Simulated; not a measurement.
# 1T-NiO₂ monolayer: density of states by element and shell

1T-NiO₂ monolayer, with a = 2.799 Å in the plane. Calculated with the LDA+U functional (a plane-wave cutoff of 420 eV and 12 × 12 × 1 k-points). An effective U acts on Ni d (6.2 eV). The curves are smoothed (Gaussian, σ = 0.16 eV). Zero is the top of the valence band.

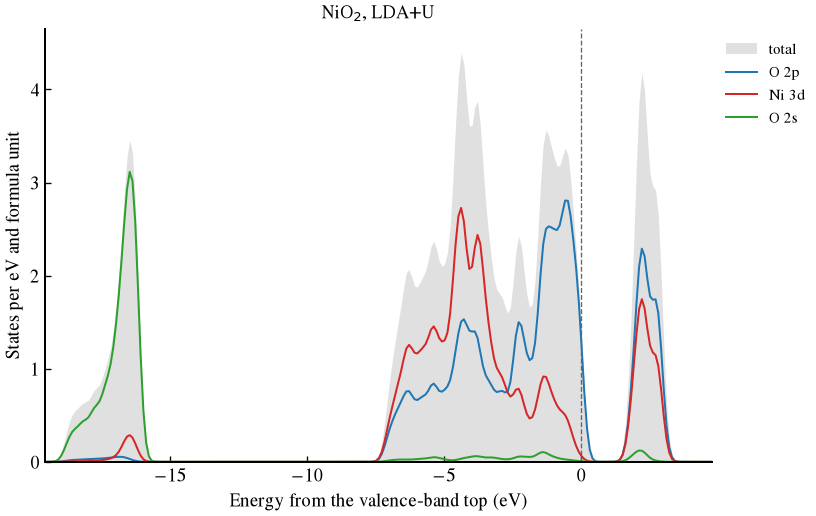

At the top of the valence band, within 1 eV of its edge, the states are mainly O 2p (85 %) with Ni 3d (13 %). A gap of 1.8 eV follows; the lowest empty states (up to 1.5 eV above the edge) are a mix of O 2p (56 %) and Ni 3d (41 %). Two groups of filled states stand apart in the plot, 8.7 eV from each other: 18 electrons per formula unit between −7.3 and 0.0 eV (O 2p and Ni 3d lead) and 4 electrons per formula unit between −19.0 and −16.0 eV (O 2s leads).

Run time: 8.3 s on 4 threads of Intel Xeon Platinum 8259CL at 2.50GHz (Skylake/Cascade Lake), shared host (SCF, states at listed k-points, fields at the nuclei and DOS, LDA+U, spin-polarised, NiO2, 3 atoms, k-mesh 12×12×1, cutoff 420 eV).
